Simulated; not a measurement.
# Mo: Eliashberg function

Mo, cubic, space group Im3̄m (No. 229), with a = 3.161 Å. Computed with PBE: phonons by linear response on 6 × 6 × 6 wavevectors.

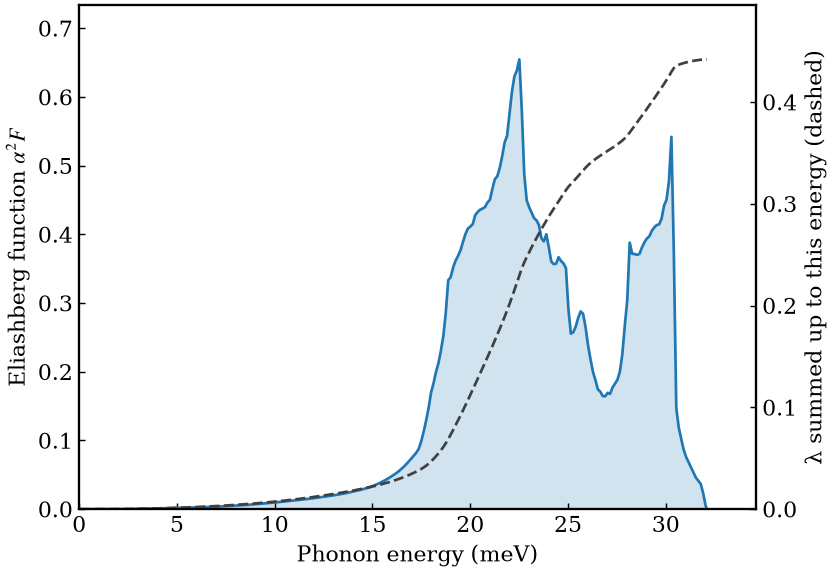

α²F counts the phonons at each energy, weighted by how strongly they scatter electrons at the Fermi level; λ is twice the integral of α²F(ω)/ω. The dashed line ends at λ = 0.44. Half of it comes from phonons under 22.4 meV. The logarithmic mean of the phonon energies, weighted by the coupling, is 22.0 meV. With μ* = 0.1 for the Coulomb repulsion the Allen–Dynes formula turns these numbers into a superconducting transition near 2 K, an estimate that depends strongly on λ and μ*. The measured transition lies at 0.92 K.

Run time: 4.4 min on 16 threads of Arm Neoverse V2, shared host (DFPT phonons and electron-phonon coupling, PBE, Mo, 1 atom, k-mesh 12×12×12, cutoff 979.6 eV, q-mesh 6×6×6).
